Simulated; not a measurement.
# ZrO₂: electron bands

ZrO₂, tetragonal, space group P4₂/nmc (No. 137), a = 3.584 Å and c = 5.178 Å. These bands were taken from an r²SCAN calculation by the program (a plane-wave cutoff of 600 eV and 6 × 6 × 4 k-points). Dots are the computed points. Zero is the top of the valence band.

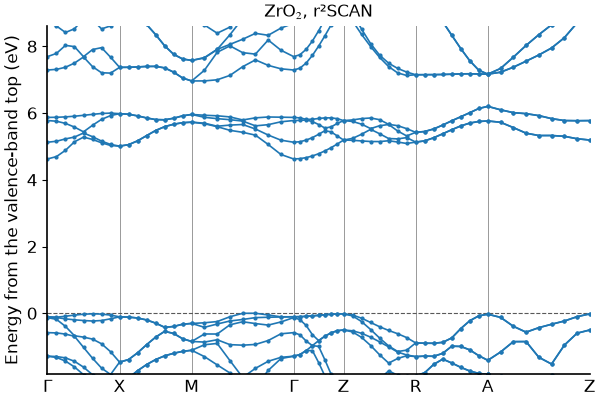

## Questions

1. Where on the path is the highest filled state?
2. Where does the lowest empty state lie?
3. Is the gap on this path direct, and how large is it?

## Answers

1. Between Γ and M (about 37 % of the way from Γ).
2. At Γ.
3. Indirect, 4.62 eV; the smallest vertical gap is 4.73 eV.

Pure ZrO₂ takes this form only at high temperature.

The run (SCF, dense-mesh levels and bands, from a saved state, r2SCAN, ZrO2, 6 atoms, k-mesh 6×6×4, cutoff 600 eV, dense mesh 12×12×8) took 6.8 s on 8 threads of Arm Neoverse V1, shared host. The earlier runs whose files it reads are not counted.
